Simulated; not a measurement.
## Formation energy and levels of the substitutional impurity Sn_Li in LiF (Fm-3m)

Wanted: the transition levels of a substitutional impurity in LiF (Fm-3m), from a cell of 54 host atoms with 1 Li taken out and 1 Sn put in.

Main program and level: unnamed code; place-levels on PBEsol runs: charge-transition levels and formation energies with image-charge correction and potential alignment at the atomic sites; PAW set soft_1.

### Step 1. Starting point

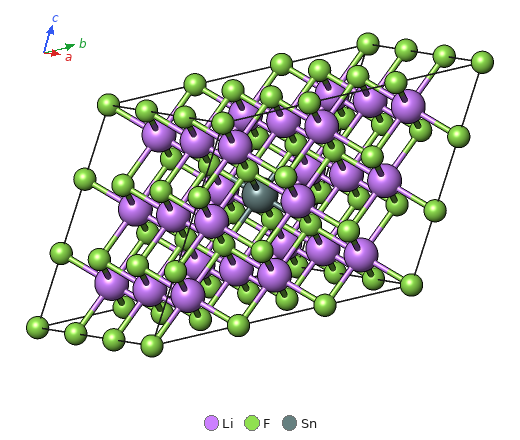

The cell as given, slightly off an axis (lithium purple, fluorine green, tin teal). Bonds to atoms that aren't drawn are left out. Some periodic images of atoms are drawn too.

The cell holds 54 atoms: 26 Li, 27 F and 1 Sn. Cell: a = 8.499 Å, b = 8.499 Å, c = 8.499 Å, α = 60.0°, β = 60.0°, γ = 60.0°. It derives from LiF (space group Fm-3m). Nearest the centre at fractional (0.667, 0.667, 0.333): Sn51 at 0.00 Å, F28 at 2.00 Å, F34 at 2.00 Å, F32 at 2.00 Å, F44 at 2.00 Å, F46 at 2.00 Å, F50 at 2.00 Å, Li13 at 2.83 Å.

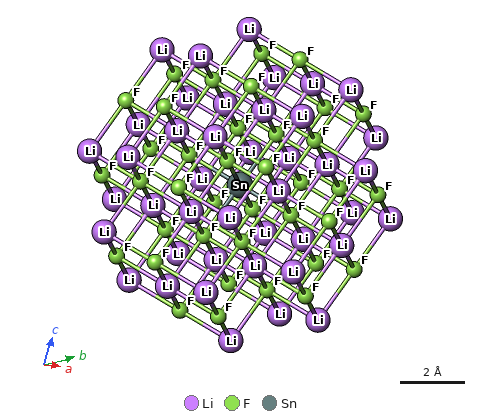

The atoms within 5 Å of the centre.

As a file:

```xyz
54
Lattice="0.0000 6.0099 6.0099 6.0099 0.0000 6.0099 6.0099 6.0099 0.0000" Properties=species:S:1:pos:R:3 pbc="T T T"
Li    0.0000    0.0000    0.0000
F     2.0033    2.0033    2.0033
Li    2.0033    2.0033    0.0000
F     4.0066    4.0066    2.0033
Li    4.0066    4.0066    0.0000
F     6.0099    6.0099    2.0033
Li    2.0033    0.0000    2.0033
F     4.0066    2.0033    4.0066
Li    4.0066    2.0033    2.0033
F     6.0099    4.0066    4.0066
Li    6.0099    4.0066    2.0033
F     8.0132    6.0099    4.0066
Li    4.0066    0.0000    4.0066
F     6.0099    2.0033    6.0099
Li    6.0099    2.0033    4.0066
F     8.0132    4.0066    6.0099
Li    8.0132    4.0066    4.0066
F    10.0165    6.0099    6.0099
Li    0.0000    2.0033    2.0033
F     2.0033    4.0066    4.0066
Li    2.0033    4.0066    2.0033
F     4.0066    6.0099    4.0066
Li    4.0066    6.0099    2.0033
F     6.0099    8.0132    4.0066
Li    2.0033    2.0033    4.0066
F     4.0066    4.0066    6.0099
Li    4.0066    4.0066    4.0066
F     6.0099    6.0099    6.0099
Li    6.0099    6.0099    4.0066
F     8.0132    8.0132    6.0099
Li    4.0066    2.0033    6.0099
F     6.0099    4.0066    8.0132
Li    6.0099    4.0066    6.0099
F     8.0132    6.0099    8.0132
Li    8.0132    6.0099    6.0099
F    10.0165    8.0132    8.0132
Li    0.0000    4.0066    4.0066
F     2.0033    6.0099    6.0099
Li    2.0033    6.0099    4.0066
F     4.0066    8.0132    6.0099
Li    4.0066    8.0132    4.0066
F     6.0099   10.0165    6.0099
Li    2.0033    4.0066    6.0099
F     4.0066    6.0099    8.0132
Li    4.0066    6.0099    6.0099
F     6.0099    8.0132    8.0132
Li    6.0099    8.0132    6.0099
F     8.0132   10.0165    8.0132
Li    4.0066    4.0066    8.0132
F     6.0099    6.0099   10.0165
Sn    6.0099    6.0099    8.0132
F     8.0132    8.0132   10.0165
Li    8.0132    8.0132    8.0132
F    10.0165   10.0165   10.0165
```

Screening for the image-charge correction: ε∞ = 2.09, ε0 = 9.46, from a response run on this crystal (DFPT, PBEsol) at that run's own cell.

The cell's shortest repeat is 8.5 Å.

### Step 2. The runs of each charge state

Levels follow from differences of total energies between charge states, each relaxed by itself.

Each atom starts 0.05 Å or so off its site in a random direction: a symmetric start keeps its symmetry, and would miss off-centre moves and Jahn–Teller distortions. Forces are taken at one point at (¼, ¼, ¼). The cell holds 1 electron more than the neutral one, with a uniform background that keeps it neutral on the whole.

The sampling was tested on the host first: at the k-points planned (1x1x1 shifted 0.25 0.25 0.25) its energy lies 0.006 eV an atom from the dense-mesh value, under the bound of 0.02 eV set for this test; that bounds the host's error, not the defect's.

One state's input; the others differ in charge, spin, start and seed, and in occupations where the table says so.

The input, qm1.relax/input.yaml:

```yaml
crystal:
  lattice:
    - [0.0, 2.00329385, 2.00329385]
    - [2.00329385, 0.0, 2.00329385]
    - [2.00329385, 2.00329385, 0.0]
  atoms:
    - { symbol: Li, position: [0.0, 0.0, 0.0] }
    - { symbol: F, position: [0.5, 0.5, 0.5] }
  supercell: [3, 3, 3]
  defects: [{ substitution: { at: 50, symbol: Sn } }]
total_charge: -1
basis:
  ecutwfc: 420
  xc_grid: 2
hamiltonian:
  xc: pbesol
  pseudopotentials: { kind: paw, paw: { folder: soft_1 }, xc_functional: pbe }
kpoints:
  mp_grid: { grid: [1, 1, 1], shift: [0.25, 0.25, 0.25] }
scf:
  occupations: { method: fixed }
  max_iter: 80
output:
  forces: true
  charged_corrections: { epsilon: 2.09, static_epsilon: 9.46 }
relax:
  f_tol: 0.02
  max_steps: 80
  random_displacement: { amplitude: 0.05, seed: 920 }
checkpoint:
  write: "../qm1.relax.run"
  compress: false
  write_wavefunctions: true
  write_every: 100000
```

Run with:

```sh
$ dft run input.yaml --threads 4 --pin off --max-ram 7536MiB --backend cpu --events-out ev --progress --plain --runs-dir out
```

The relaxed structure is kept and the sampling changed to a 2×2×2 shifted mesh.

The run of this state that the levels use, under PBEsol:

The input, qm1.point/input.yaml:

```yaml
crystal:
  checkpoint: "../qm1.relax.run"
  host: checkpoint
total_charge: -1
basis:
  ecutwfc: 420
  xc_grid: 2
hamiltonian:
  xc: pbesol
  pseudopotentials: { kind: paw, paw: { folder: soft_1 }, xc_functional: pbe }
kpoints:
  mp_grid: { grid: [2, 2, 2], shift: [0.5, 0.5, 0.5] }
scf:
  occupations: { method: fermi_dirac, width: 0.01 }
  max_iter: 80
output:
  forces: true
  eigenvalues: true
  charged_corrections:
    epsilon: 2.09
    static_epsilon: 9.46
    defect_position: [0.666667, 0.666667, 0.333333]
  eigenstates: { localisation: true }
  populations: true
  band_densities: [{ bands: [v1, v1] }, { bands: [c1, c1] }]
  write_density: true
  write_potential: true
  volumetric_format: npy
checkpoint:
  read: "../qm1.relax.run"
  write: "../qm1.point.run"
  compress: false
  write_wavefunctions: false
  write_every: 100000
```

Relaxations under PBEsol at one point at (¼, ¼, ¼); times on 4 threads of Arm Neoverse V1, shared host:

| charge | moment (μB) | occupations | outcome | steps | largest displacement against the far atoms (Å) | time |
| --- | --- | --- | --- | --- | --- | --- |
| −1 | 0 | fixed | converged | 13 | 0.54 | 48 s |
| 0 | 1 | fixed | converged | 9 | 0.38 | 69 s |
| +1 | 0 | fixed | converged | 5 | 0.23 | 20 s |
| +2 | 1 | fixed | converged | 5 | 0.17 | 34 s |

Single points under PBEsol at a 2×2×2 shifted mesh; times on 4 threads of Arm Neoverse V1, shared host:

| charge | moment (μB) | occupations | outcome | time |
| --- | --- | --- | --- | --- |
| −1 | 0 | fermi-dirac | converged | 26 s |
| 0 | 1 | fermi-dirac | converged | 55 s |
| +1 | 0 | fermi-dirac | converged | 26 s |
| +2 | 1 | fermi-dirac | converged | 56 s |

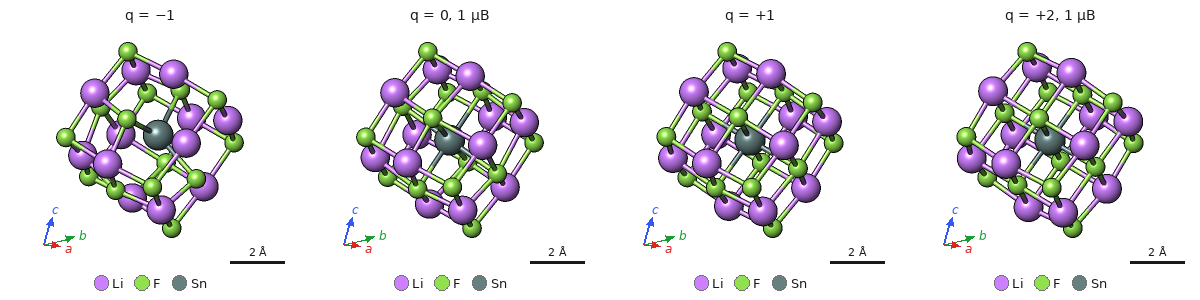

The structures near the centre after relaxation with PBEsol, by charge.

Distances (Å) from Sn51 to the nearest atoms after relaxation with PBEsol:

| charge | moment (μB) | 1. | 2. | 3. | 4. | 5. | 6. |
| --- | --- | --- | --- | --- | --- | --- | --- |
| −1 | 0 | F 2.22 | F 2.22 | F 2.22 | F 2.64 | F 2.64 | F 2.64 |
| 0 | 1 | F 2.31 | F 2.31 | F 2.31 | F 2.32 | F 2.32 | F 2.32 |
| +1 | 0 | F 2.24 | F 2.24 | F 2.24 | F 2.24 | F 2.24 | F 2.24 |
| +2 | 1 | F 2.11 | F 2.11 | F 2.11 | F 2.11 | F 2.11 | F 2.11 |

### Step 3. Levels against the band edges, PBEsol

A charged cell interacts with its images and the background, and its potential has another zero than the host's. place-levels removes the first by a point-charge model, screened by the static dielectric constant since the ions have relaxed around the charge, and the second by comparing potentials at atoms far from the defect.

The host is a run of the defect-free crystal in the same cutoffs, grids and k-points, so that basis and sampling errors cancel in part in the differences. The host is run in a cell of 2 atoms on a matching mesh. Its band edges are searched through the zone by a band path, so the gap is smaller than, or equal to, that on the mesh. Chemical potentials are energies per atom of Li (bcc) and Sn (alpha-Sn (diamond)), run with the same functional and cutoff.

The input, levels.point.yaml:

```yaml
host:
  run: host.point.run
states: [qm1.point.run, q0_M1.point.run, qp1.point.run, qp2_M1.point.run]
geometry_from:
  qm1.point.run: qm1.relax.run
  q0_M1.point.run: q0_M1.relax.run
  qp1.point.run: qp1.relax.run
  qp2_M1.point.run: qp2_M1.relax.run
chemical_potentials:
  Li:
    energy: -202.997011
    dataset: <sha256 of the dataset>
  Sn:
    energy: -5949.821898
    dataset: <sha256 of the dataset>
epsilon: 2.09
static_epsilon: 9.46
vertical:
  - { from: qm1.point.run, to: qm1.point_neutral.run }
  - { from: qp1.point.run, to: qp1.point_neutral.run }
  - { from: qp2_M1.point.run, to: qp2_M1.point_neutral.run }
```

Run with:

```sh
$ dft place-levels levels.point.yaml -- --threads 4 --pin off --max-ram 7536MiB
```

Numbers of over 12 decimals in the logs are rounded to 6 here.

What it wrote:

```text
[... repeated set-up lines and file paths are left out, and long positions are rounded to six places ...]
(+2/+1) 2.627 eV above the valence edge, 6.431 eV under the conduction edge
(+1/0) 6.906 eV above the valence edge, 2.151 eV under the conduction edge
(0/-1) 7.440 eV above the valence edge, 1.618 eV under the conduction edge
formation energy of charge +2: -0.968 eV with the Fermi level at the valence edge
formation energy of charge +1: +1.659 eV with the Fermi level at the valence edge
formation energy of charge 0: +8.565 eV with the Fermi level at the valence edge
formation energy of charge -1: +16.005 eV with the Fermi level at the valence edge
vertical -1 to 0: no energy, since no alignment is typed
  the change from vertical[0].from (qm1.point.run) to vertical[0].to (qm1.point_neutral.run): by its potential at epsilon 2.09 it stands at 0.697 0.698 0.365, with an rms radius of about 1.6 Å (0.9 0.9 0.9 Å across the planes of the cell's vectors); [...]
vertical +1 to 0: no energy, since no alignment is typed
  the change from vertical[1].from (qp1.point.run) to vertical[1].to (qp1.point_neutral.run): by its potential at epsilon 2.09 it stands at 0.667 0.667 0.333, with an rms radius of about 2.1 Å (1.2 1.2 1.2 Å across the planes of the cell's vectors); [...]
vertical +2 to 0: no energy, since no alignment is typed
  the change from vertical[2].from (qp2_M1.point.run) to vertical[2].to (qp2_M1.point_neutral.run): by its potential at epsilon 2.09 it stands at 0.668 0.665 0.333, with an rms radius of about 2.5 Å (1.4 1.4 1.4 Å across the planes of the cell's vectors); [...]
  edges by pbesol, gap 9.057 eV; the host is sampled to repeats of 17.00 Å
  the defect's cells are sampled to repeats of 17.00 Å, like sampling
  charge +2: -32926.9402 eV with its correction of +2.621 eV, at epsilon 9.46, aligned at sites: +0.7298 eV, mean over 21 atomic sites at or beyond 4.25 Å from the defect at [0.6667, 0.6667, 0.3333], with -0.000000 for the charge's moments and without [...]
  charge +1: -32923.3168 eV with its correction of +0.994 eV, at epsilon 9.46, aligned at sites: +0.7034 eV, mean over 21 atomic sites at or beyond 4.25 Å from the defect at [0.6667, 0.6667, 0.3333], with -0.000000 for the charge's moments and without [...]
  charge 0: +0.000 eV for its dipole among its images, +0.000 omitted
  charge -1: -32906.9776 eV with its correction of -0.356 eV, at epsilon 9.46, aligned at sites: +0.6461 eV, mean over 21 atomic sites at or beyond 4.25 Å from the defect at [0.6667, 0.6667, 0.3333], with +0.000000 for the charge's moments and without [...]
  of states[3] (qp2_M1.point.run): it parts from the run at its places by a charge that spreads by about 1.4 Å along one vector (1.2 Å or more is wide), by its potential at epsilon 2.09, taken for that of held ions (one typed too small widens it), where the [...]
  of states[2] (qp1.point.run): it parts from the run at its places by a charge that spreads by about 1.2 Å along one vector (1.2 Å or more is wide), by its potential at epsilon 2.09, taken for that of held ions (one typed too small widens it), where the cell [...]
  of states[1] (q0_M1.point.run): its alignment with the host at atomic sites is doubtful: the cell is too small to show whether the defect's potential has decayed: take a larger one
  of states[0] (qm1.point.run): its alignment with the host at atomic sites is doubtful: the cell is too small to show whether the defect's potential has decayed: take a larger one
  of vertical[1].from (qp1.point.run): it parts from the run at its places by a charge that spreads by about 1.2 Å along one vector (1.2 Å or more is wide), by its potential at epsilon 2.09, taken for that of held ions (one typed too small widens it), where [...]
  of vertical[2].from (qp2_M1.point.run): it parts from the run at its places by a charge that spreads by about 1.4 Å along one vector (1.2 Å or more is wide), by its potential at epsilon 2.09, taken for that of held ions (one typed too small widens it), [...]
  of vertical[2].to (qp2_M1.point_neutral.run): it set out from the moments of a save, which an earlier run chose (saved_moments_taken)
```

Wall time 0.46 s (4 threads of Arm Neoverse V1, shared host).

Levels between the charges placed, in eV above the valence top:

|  | gap (eV) | (+2/+1) | (+1/0) | (0/−1) |
| --- | --- | --- | --- | --- |
| PBEsol | 9.06 | 2.63 | 6.91 | 7.44 |

Corrections by state:

| charge | moment (μB) | image terms and alignment (eV) | band filling (eV) | ε used | over the lowest of its charge, as the program ranks them, band filling apart (eV) |
| --- | --- | --- | --- | --- | --- |
| +2 | 1.0 | 2.621 | - | 9.46 | 0.000 |
| +1 | 0.0 | 0.994 | - | 9.46 | 0.000 |
| 0 | 1.0 | 0.000 | - | - | 0.000 |
| −1 | 0.0 | -0.356 | - | 9.46 | 0.000 |

The charged structures listed were also run neutral, and place-levels reads from each pair, by the potential or the spins, how wide the charge is by which they differ; that can be the carrier of either run.

| charge | rms radius (Å) | spread where it is widest against the cell (Å) | wide from (Å) | reading |
| --- | --- | --- | --- | --- |
| +2 | 2.5 | 1.42 | 1.20 | wide |
| +1 | 2.1 | 1.22 | 1.20 | wide |
| −1 | 1.6 | 0.91 | 1.20 | narrow |

The neutral runs of these pairs need not share the spin of the lowest neutral state, and very wide values only mean spread over the cell.

From the program's caveats on the states, each cut to its opening words:

- charge +2 (1 μB): it parts from the run at its places by a charge that spreads by about 1.4 Å along one vector (1.2 Å or more is wide), by its potential at epsilon 2.09, taken [...]
- charge +2 (1 μB), +1, 0 (1 μB), −1: its alignment with the host at atomic sites is doubtful: the cell is too small to show whether the defect's potential has decayed: take a larger one
- charge +1: it parts from the run at its places by a charge that spreads by about 1.2 Å along one vector (1.2 Å or more is wide), by its potential at epsilon 2.09, taken [...]

The host's formation energy from the elements is -2.957 eV per atom; it sets how far the chemical potentials can move.

Limit set by the element alone; other compounds of these elements are not counted. Chemical potentials from the elements' reference states: F 0.00 eV, Li -5.91 eV, Sn 0.00 eV. Formation energy by charge state (F-rich; gap 9.06 eV):

| charge | at valence top (eV) | at conduction bottom (eV) | correction included (eV) |
| --- | --- | --- | --- |
| +2 | -6.88 | 11.23 | 2.62 |
| +1 | -4.25 | 4.80 | 0.99 |
| 0 | 2.65 | 2.65 | 0.00 |
| −1 | 10.09 | 1.03 | -0.36 |

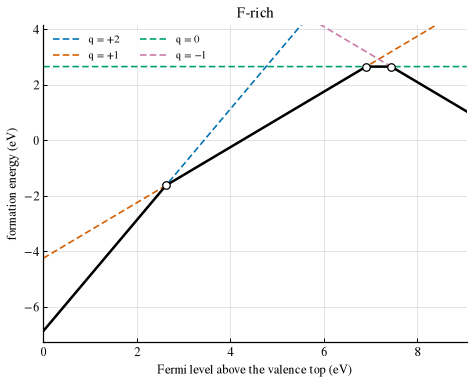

Formation energy against Fermi level; the thick line follows the lowest charge state and circles mark the transition levels.

Limit set by the element alone; other compounds of these elements are not counted. Chemical potentials from the elements' reference states: Li 0.00 eV, F -5.91 eV, Sn 0.00 eV. Formation energy by charge state (Li-rich; gap 9.06 eV):

| charge | at valence top (eV) | at conduction bottom (eV) | correction included (eV) |
| --- | --- | --- | --- |
| +2 | -0.97 | 17.15 | 2.62 |
| +1 | 1.66 | 10.72 | 0.99 |
| 0 | 8.56 | 8.56 | 0.00 |
| −1 | 16.00 | 6.95 | -0.36 |

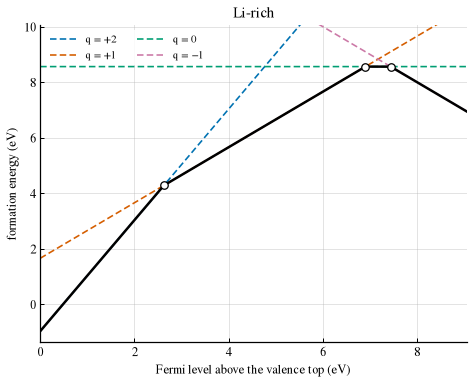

Formation energy against Fermi level; the thick line follows the lowest charge state and circles mark the transition levels.

The charge transition levels (eV, zero at the valence-band top of the host):

|  | conduction bottom | valence top |
| --- | --- | --- |
| Sn_Li | 9.06 | 0.00 |

|  | level | energy (eV) |
| --- | --- | --- |
| Sn_Li | (+2/+1) | 2.63 |
| Sn_Li | (+1/0) | 6.91 |
| Sn_Li | (0/−1) | 7.44 |

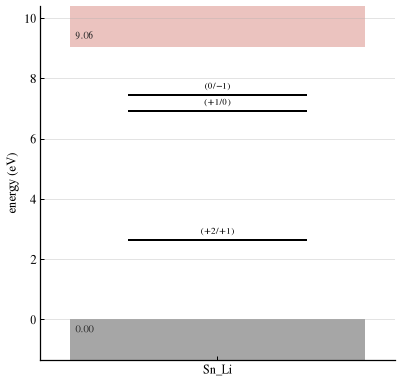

Charge transition levels. Shaded: valence and conduction bands.

### Step 4. Effect of the sampling

The relaxations' own energies give the levels at their sampling, for comparison.

The input, levels.relax_mesh.yaml:

```yaml
host:
  run: host.relax.run
states: [qm1.relax.run, q0_M1.relax.run, qp1.relax.run, qp2_M1.relax.run]
chemical_potentials:
  Li:
    energy: -202.997011
    dataset: <sha256 of the dataset>
  Sn:
    energy: -5949.821898
    dataset: <sha256 of the dataset>
```

Run with:

```sh
$ dft place-levels levels.relax_mesh.yaml -- --threads 4 --pin off --max-ram 7536MiB
```

What it wrote:

```text
(+2/+1) 2.574 eV above the valence edge, 6.474 eV under the conduction edge
(+1/0) 6.819 eV above the valence edge, 2.230 eV under the conduction edge
(0/-1) 7.377 eV above the valence edge, 1.671 eV under the conduction edge
formation energy of charge +2: -0.936 eV with the Fermi level at the valence edge
formation energy of charge +1: +1.638 eV with the Fermi level at the valence edge
formation energy of charge 0: +8.457 eV with the Fermi level at the valence edge
formation energy of charge -1: +15.834 eV with the Fermi level at the valence edge
  edges by pbesol, gap 9.049 eV; the host is sampled to repeats of 8.50 Å
[... the lines on each state left out ...]
```

It took 0.14 s on 4 threads.

Levels between neighbouring charges, in eV above the valence top:

|  | gap (eV) | (+2/+1) | (+1/0) | (0/−1) |
| --- | --- | --- | --- | --- |
| one point at (¼, ¼, ¼) | 9.05 | 2.57 | 6.82 | 7.38 |
| a 2×2×2 shifted mesh | 9.06 | 2.63 | 6.91 | 7.44 |

Going from one point at (¼, ¼, ¼) to a 2×2×2 shifted mesh moves the levels that carry no band-filling term by up to 0.09 eV and formation energies against the elements by up to 0.17 eV.

### Step 5. Outcome

* gap of the host: 9.06 eV (PBEsol)
* level (plus 2/plus 1): 2.63 eV above the valence top
* level (plus 1/0): 6.91 eV above the valence top
* level (0/minus 1): 7.44 eV above the valence top
* lowest of the charges placed, just above the valence top (0.02 eV): +2
* lowest of the charges placed, just below the conduction bottom (0.02 eV): −1
* lowest formation energy at mid-gap of the charges run, F-rich: 0.27 eV
* lowest formation energy at mid-gap of the charges run, Li-rich: 6.19 eV

In words: Of the charges placed (−1, 0, +1 and +2), the lowest changes at 2.63 eV (+2/+1), 6.91 eV (+1/0) and 7.44 eV (0/−1) above the valence top, in a gap of 9.06 eV. Charges above +2 and below −1 were not placed, so these runs say nothing of levels that involve them. States placed: +2 at 1 μB; +1 at 0 μB; 0 at 1 μB; −1 at 0 μB. Other spin states or structures, where not listed, weren't placed. Corrections reach 2.6 eV, so the cell is small for these charges and their levels are rough. Sn is taken at its element; compounds, which aren't counted here, bound the chemical potentials and would shift these formation energies. Going from one point at (¼, ¼, ¼) to a 2×2×2 shifted mesh moves the levels that carry no band-filling term by up to 0.09 eV and formation energies against the elements by up to 0.17 eV. The program doubts the alignment of potentials for at least one state, a sign that the cell is small. What this leaves open: the images are only 8.5 Å apart; PBEsol makes the gap too small and tends to spread out bound carriers; where a gas molecule sets a chemical potential or the host's formation energy, its binding is uncorrected; spin–orbit coupling, which can matter with heavy atoms, is left out.

[Logs are printed without paths, hosts, clocks, repeated set-up lines and the standing remarks that a program may print on its own settings, such as how far it seeks lower states.]

[Hosts, paths, dates, database ids (printed as entryN), source tags and the programs' standing remarks are cut or masked in the printed files.]

[Where a table of states has a column of steps, it counts the stored structures, which are thinned; the runs took as many ionic steps or more.]

[A defect's name tells the site on which it was built; relaxed atoms can leave that site.]

[For some hosts the program warned that the k-mesh of the response run may be too coarse for force constants and the static dielectric constant; such warnings are not shown here.]
